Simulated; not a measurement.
**MnV₂O₆: single-point calculation (part 1 of 2)**

MnV₂O₆ (9 atoms in the cell), computed with DFT r2SCAN, scalar-relativistic, plane waves, PAW, spin-polarised.

The structure derives from an entry of the Crystallography Open Database. Figures and captions count atoms from 1; the log counts them from 0 in places.

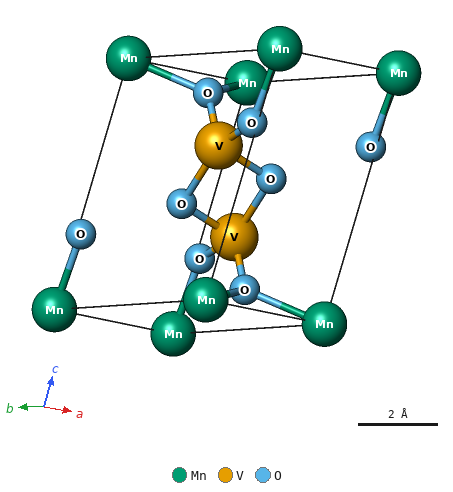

The structure (ball-and-stick view of the cell of the calculation, seen at an oblique angle). Near neighbours in the crystal (not all of them lie inside the picture): Mn has 6 O at 2.09 to 2.23 Å; V has 5 O at 1.66 to 2.09 Å; O has 2 Mn at 2.23 Å and 1 V at 1.68 Å; O has 1 Mn at 2.09 to 2.12 Å and 1 V at 1.66 to 1.67 Å; O has 3 V at 1.86 to 2.09 Å.

**Input file**
```yaml
crystal:
  lattice:
    - [0.0, -3.535, 0.0]
    - [-4.6445, 1.7675, 0.0]
    - [2.6033475379, 0.0, -6.2418547401]
  atoms:
    - { symbol: Mn, position: [0.0, 0.0, 0.0], spin: 4.07 }
    - { symbol: V, position: [0.1906, 0.3812, 0.6476], spin: 0.14 }
    - { symbol: V, position: [0.8094, 0.6188, 0.3524], spin: 0.14 }
    - { symbol: O, position: [0.343, 0.686, 0.8841], spin: -0.01 }
    - { symbol: O, position: [0.657, 0.314, 0.1159], spin: -0.01 }
    - { symbol: O, position: [0.0344, 0.0688, 0.7116], spin: -0.01 }
    - { symbol: O, position: [0.9555098664, 0.9337038721, 0.2931842429], spin: -0.01 }
    - { symbol: O, position: [0.3061, 0.6122, 0.436] }
    - { symbol: O, position: [0.6939, 0.3878, 0.564] }
magnetization:
  spin_polarized: true
basis:
  ecutwfc: 500
  fft_grid_basis: typed
kpoints:
  mp_grid: { grid: [8, 8, 4] }
hamiltonian:
  xc: r2scan
scf:
  occupations: { method: gaussian, width: 0.05 }
output:
  forces: true
  stress: true
  eigenvalues: true
  bader: true
  write_density: true
  volumetric_format: npy
  populations: true
```

Command:
```bash
dft run input.yaml --threads 2 --pin off --max-ram 4096MiB --backend cpu --events-out ev --progress --plain --runs-dir out
```

**Output**
```
Engine: dft, aarch64-unknown-linux-gnu
Pseudopotentials: kind: paw
Pseudopotential: Mn, paw, valence charge 15, recommended cutoff 500 eV (meta_gga), Mn.paw
Pseudopotential: V, paw, valence charge 13, recommended cutoff 500 eV (meta_gga), V.paw
Pseudopotential: O, paw, valence charge 6, recommended cutoff 500 eV (meta_gga), O.paw
Functional definition: r2SCAN
  parameter k0 = 0.174
  parameter k1 = 0.065
  parameter a1 = 4.9479
  exchange = r2scan_x(k0 = k0, k1 = k1, a1 = a1)
  correlation = r2scan_c
Crystal: 9 atoms, lattice volume = 102.481 Å³
Basis set: ecut = 500 eV, 2589 PW (Γ), exchange–correlation on 108×160×200 points (64 copies of the dense FFT grid, shifted against one another)
Bands: 50, of which v1, the nominal top of the filled ones, is band 39 counted from 1 (38 counted from 0)
Symmetry: 1 space group operations
Space group: P1 (ITA 1), of the structure as read, at distance tolerance 4.7e-5 Å
Magnetic group: BNS 1.1 (UNI 1), of the structure as read, at distance tolerance 4.7e-5 Å
k-points: 132 of 256 (time reversal used)
Non-local potential: Mn, projectors of the file, l = 0: 3, l = 1: 2, l = 2: 3, l = 3: 1
Non-local potential: V, projectors of the file, l = 0: 3, l = 1: 2, l = 2: 3, l = 3: 1
Non-local potential: O, projectors of the file, l = 0: 2, l = 1: 2, l = 2: 1
PAW form: soft (Blöchl's): semilocal exchange-correlation on the pseudo side does not see the compensation charge
PAW frozen core: Mn, regenerated for the run's functional (the file was generated under x = pbe(κ = 0.804, μ = 0.2195149727645171), c = pbe(β = 0.06672455060314922))
PAW frozen core: V, regenerated for the run's functional (the file was generated under x = pbe(κ = 0.804, μ = 0.2195149727645171), c = pbe(β = 0.06672455060314922))
PAW frozen core: O, regenerated for the run's functional (the file was generated under x = pbe(κ = 0.804, μ = 0.2195149727645171), c = pbe(β = 0.06672455060314922))
PAW one-centre angular grid: Mn, 590 points (default); XC on 160 Gauss nodes
PAW one-centre angular grid: V, 590 points (default); XC on 160 Gauss nodes
PAW one-centre angular grid: O, 302 points (default); XC on 160 Gauss nodes
Initial density: superposition of atomic densities (chi_scale 0.1, normalization cell, long waves kept (reshape's long-wave potential 0.20 eV rms))
Starting moments: Σ|m| = 4.39 μB on 7 of 9 sites
Initial wavefunctions: pseudopotential atomic-orbital guess
Functional: x = r2scan, c = r2scan; τ floored in thin density (d = 2e-4 eV/Å³)
SCF iter   1: F=—  HF=-13150.339174 eV  |F-HF|=—  |Δ(HF+E_count)|=         —  Δρ=9.60e-2 (↑9.60e-2 ↓4.93e-2)  dr2=1.86e1  dr2_τ=1.87e-1  dr2_m=8.65e-1  M=4.968 μB ∫|m|=4.969 μB  β_m=1.00  ethr=3.10e-3  ⟨swp⟩=6.1  Hψ=45147  notcnv=0
Mixer restart at iter 1: flushing history
preconditioner: auto → Kerker (q_TF=auto, 2.601 Å⁻¹)  [metal: Δε(μ)=0.029 eV  Ē_g=10.624 eV  σ=0.050 eV  W_gap=0.29  n_scr=28 (ndim 8)  ℏωp=26.7 eV  f_vac=0.000  D(μ)=0.96/eV (n_scr^D=2)]
spin=Collinear: Kerker preconditioning applied to the charge; magnetization (m = ρ↑ − ρ↓) channel mixes plain (no charge-response kernel on spin).
SCF iter   2: F=—  HF=-13150.212378 eV  |F-HF|=—  |Δ(HF+E_count)|=   1.27e-1  Δρ=3.75e-2 (↑3.75e-2 ↓3.31e-2)  dr2=5.34e0  dr2_τ=6.57e-2  dr2_m=1.70e-2  M=5.000 μB ∫|m|=5.025 μB  β_m=1.00  ethr=3.10e-3  ⟨swp⟩=2.5  Hψ=28182  notcnv=0  defer=1201  κ⁻¹=1.0e0(r=1)
preconditioner: auto → Resta (q_TF=auto, 2.601 Å⁻¹)  ε∞=7.5  [insulator: Δε(μ)=0.955 eV  Ē_g=10.452 eV  σ=0.050 eV  W_gap=1.00  n_scr=28 (ndim 8)  ℏωp=26.7 eV  f_vac=0.000  D(μ)=0.00/eV (n_scr^D=0)  ε∞_Penn≈7.5]
spin=Collinear: Resta preconditioning applied to the charge; magnetization (m = ρ↑ − ρ↓) channel mixes plain (no charge-response kernel on spin).
SCF iter   3: F=—  HF=-13153.494641 eV  |F-HF|=—  |Δ(HF+E_count)|=    3.28e0  Δρ=1.75e-2 (↑1.65e-2 ↓1.75e-2)  dr2=1.10e0  dr2_τ=1.11e-2  dr2_m=1.91e-2  M=5.000 μB ∫|m|=5.046 μB  β_m=1.00  ethr=3.10e-3  ⟨swp⟩=2.4  Hψ=26291  notcnv=0  defer=1204  κ⁻¹=4.1e-2(r=2)
SCF iter   4: F=—  HF=-13155.402657 eV  |F-HF|=—  |Δ(HF+E_count)|=    1.91e0  Δρ=1.19e-2 (↑9.72e-3 ↓1.19e-2)  dr2=4.09e-1  dr2_τ=4.93e-3  dr2_m=1.07e-2  M=5.000 μB ∫|m|=5.058 μB  β_m=1.00  ethr=1.43e-3  ⟨swp⟩=2.2  Hψ=26813  notcnv=0  defer=1252  κ⁻¹=1.2e-2(r=3)
SCF iter   5: F=—  HF=-13156.022905 eV  |F-HF|=—  |Δ(HF+E_count)|=   6.20e-1  Δρ=5.20e-3 (↑5.20e-3 ↓5.10e-3)  dr2=1.01e-1  dr2_τ=1.27e-3  dr2_m=2.62e-4  M=5.000 μB ∫|m|=5.087 μB  β_m=1.00  ethr=5.31e-4  ⟨swp⟩=2.3  Hψ=23733  notcnv=0  defer=1401  κ⁻¹=5.0e-3(r=4)
SCF iter   6: F=—  HF=-13156.084208 eV  |F-HF|=—  |Δ(HF+E_count)|=         —  Δρ=3.41e-3 (↑3.41e-3 ↓3.41e-3)  dr2=3.09e-2  dr2_τ=5.29e-4  dr2_m=5.36e-4  M=5.000 μB ∫|m|=5.135 μB  β_m=1.00  ethr=1.32e-4  ⟨swp⟩=2.0  Hψ=23579  notcnv=0  defer=1389
Mixer restart at iter 6: flushing history
SCF iter   7: F=—  HF=-13156.091599 eV  |F-HF|=—  |Δ(HF+E_count)|=   7.39e-3  Δρ=2.64e-3 (↑2.64e-3 ↓2.52e-3)  dr2=2.03e-2  dr2_τ=2.99e-4  dr2_m=1.22e-4  M=5.000 μB ∫|m|=5.149 μB  β_m=1.00  ethr=4.02e-5  ⟨swp⟩=1.5  Hψ=13935  notcnv=0  defer=1389  κ⁻¹=1.0e0(r=1)
SCF iter   8: F=—  HF=-13156.100520 eV  |F-HF|=—  |Δ(HF+E_count)|=   8.92e-3  Δρ=9.41e-4 (↑7.34e-4 ↓9.41e-4)  dr2=2.05e-3  dr2_τ=3.79e-5  dr2_m=2.90e-4  M=5.000 μB ∫|m|=5.173 μB  β_m=1.00  ethr=2.64e-5  ⟨swp⟩=2.3  Hψ=21831  notcnv=0  defer=1389  κ⁻¹=2.6e-2(r=2)
SCF iter   9: F=—  HF=-13156.101198 eV  |F-HF|=—  |Δ(HF+E_count)|=   6.78e-4  Δρ=5.67e-4 (↑5.67e-4 ↓4.43e-4)  dr2=7.73e-4  dr2_τ=1.21e-5  dr2_m=4.27e-5  M=5.000 μB ∫|m|=5.163 μB  β_m=1.00  ethr=2.66e-6  ⟨swp⟩=2.1  Hψ=23246  notcnv=0  defer=1389  κ⁻¹=7.1e-3(r=3)
SCF iter  10: F=—  HF=-13156.101542 eV  |F-HF|=—  |Δ(HF+E_count)|=   3.44e-4  Δρ=3.65e-4 (↑3.65e-4 ↓3.23e-4)  dr2=4.49e-4  dr2_τ=5.24e-6  dr2_m=7.00e-6  M=5.000 μB ∫|m|=5.159 μB  β_m=1.00  ethr=1.00e-6  ⟨swp⟩=1.0  Hψ=13216  notcnv=0  defer=1389  κ⁻¹=2.3e-3(r=4)
SCF iter  11: F=—  HF=-13156.101753 eV  |F-HF|=—  |Δ(HF+E_count)|=   2.11e-4  Δρ=1.32e-4 (↑1.32e-4 ↓1.00e-4)  dr2=6.55e-5  dr2_τ=7.61e-7  dr2_m=3.50e-6  M=5.000 μB ∫|m|=5.154 μB  β_m=1.00  ethr=5.83e-7  ⟨swp⟩=2.1  Hψ=21493  notcnv=0  defer=1389  κ⁻¹=2.6e-4(r=5)
SCF iter  12: F=—  HF=-13156.101733 eV  |F-HF|=—  |Δ(HF+E_count)|=   2.00e-5  Δρ=7.12e-5 (↑7.12e-5 ↓6.87e-5)  dr2=1.24e-5  dr2_τ=2.95e-7  dr2_m=1.36e-7  M=5.000 μB ∫|m|=5.156 μB  β_m=1.00  ethr=8.50e-8  ⟨swp⟩=2.0  Hψ=20480  notcnv=0  defer=1389  κ⁻¹=6.5e-5(r=6)
SCF iter  13: F=—  HF=-13156.101748 eV  |F-HF|=—  |Δ(HF+E_count)|=   1.52e-5  Δρ=5.45e-5 (↑5.45e-5 ↓3.88e-5)  dr2=4.46e-6  dr2_τ=1.14e-7  dr2_m=1.07e-7  M=5.000 μB ∫|m|=5.157 μB  β_m=1.00  ethr=1.61e-8  ⟨swp⟩=2.4  Hψ=22794  notcnv=0  defer=1389  κ⁻¹=3.2e-5(r=7)
SCF iter  14: F=—  HF=-13156.101758 eV  |F-HF|=—  |Δ(HF+E_count)|=   1.03e-5  Δρ=2.03e-5 (↑2.03e-5 ↓1.84e-5)  dr2=1.11e-6  dr2_τ=1.85e-8  dr2_m=3.44e-8  M=5.000 μB ∫|m|=5.157 μB  β_m=1.00  ethr=5.79e-9  ⟨swp⟩=2.1  Hψ=21760  notcnv=0  defer=1389  κ⁻¹=1.3e-5(r=8)
SCF iter  15: F=—  HF=-13156.101759 eV  |F-HF|=—  |Δ(HF+E_count)|=   5.02e-7  Δρ=8.57e-6 (↑7.16e-6 ↓8.57e-6)  dr2=2.26e-7  dr2_τ=3.37e-9  dr2_m=5.88e-9  M=5.000 μB ∫|m|=5.157 μB  β_m=1.00  ethr=1.44e-9  ⟨swp⟩=2.3  Hψ=22609  notcnv=0  defer=1389  κ⁻¹=4.3e-6(r=8)
SCF iter  16: F=—  HF=-13156.101759 eV  |F-HF|=—  |Δ(HF+E_count)|=   9.09e-8  Δρ=4.33e-6 (↑4.24e-6 ↓4.33e-6)  dr2=7.19e-8  dr2_τ=9.38e-10  dr2_m=5.82e-10  M=5.000 μB ∫|m|=5.157 μB  β_m=1.00  ethr=2.94e-10  ⟨swp⟩=2.5  Hψ=24229  notcnv=0  defer=1389  κ⁻¹=1.3e-5(r=8)
SCF iter  17: F=-13156.101759 eV  HF=-13156.101759 eV  |F-HF|=9.10e-9  |Δ(HF+E_count)|=   3.82e-8  Δρ=3.63e-6 (↑2.87e-6 ↓3.63e-6)  dr2=2.72e-8  dr2_τ=5.74e-10  dr2_m=1.44e-9  M=5.000 μB ∫|m|=5.157 μB  ethr=9.34e-11  ⟨swp⟩=8.3  Hψ=58399  notcnv=0
SCF 1 converged in 17 iterations: F = -13156.101759 eV  dr2 = 2.72e-8
  greatest PAW one-centre occupation: 1.005 electrons in one spin orbital (limit 2), on the Mn atom at site 0 (counted from 0), in its partial waves of l = 1
```

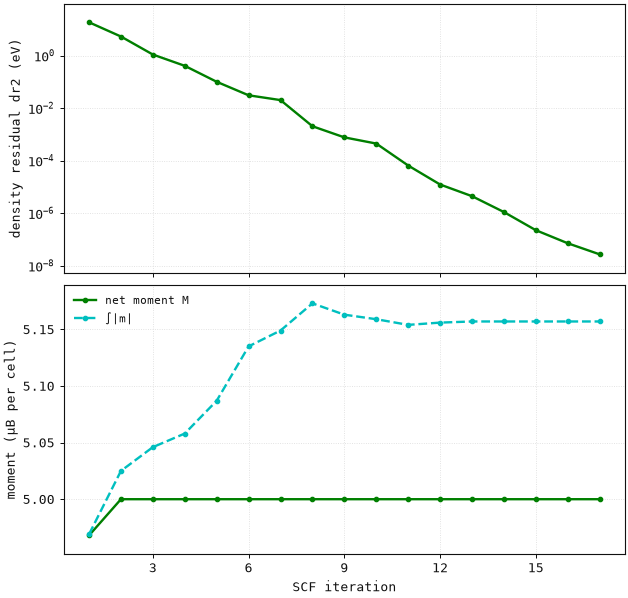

Convergence of the self-consistent field: density residual dr2 and magnetic moment against the SCF iteration. The residual falls at every step. The net moment stays at 5.0 μB per cell.

```
this state was not tested for a lower state beside it, because the mixer in use, unlike msr1, does not test its closes by its own steps (another_mixer; see scf.mixing.algorithm and scf.lower_state_search)
SCF converged after 17 iterations
Magnetization: 5.0000 μB (41.0000 up, 36.0000 down)
Absolute magnetization: 5.1618 μB (∫|ρ↑−ρ↓|, with the PAW one-centre terms)
Spin contamination: 0.0184 ħ² per cell (⟨S²⟩ above its minimum at these occupations)
Per-site moments (μB) at R_I (Å): [(4.07569114245207, 0.8639079641462327), (0.13773693060724237, 0.6872887271601199), (0.13171008785420102, 0.6843075728680241), (-0.004598795025511386, 0.6925929659747957), (-0.004400895704918588, 0.6925929659747952), (-0.012586648805542404, 0.6872887271601199), (-0.011618283832155834, 0.6843075728680241), (0.0028566271765198695, 0.7670726784189636), (0.0025775385691510413, 0.7670726784189635)]
Free energy (F): -13156.101759 eV
Harris-Foulkes:  -13156.101759 eV  (|F-HF|=9.10e-9)
Internal energy: -13156.101759 eV  (E = F + TS)
E sigma→0 (E₀):  -13156.101759 eV
Fermi energy:    8.754110 eV
```

The run behind this (9 atoms in its input) needed 6.1 min on 2 threads of Arm Neoverse V1, with a peak memory of 1.4 GiB. The host was shared, so the time is rough. The program was a development build.
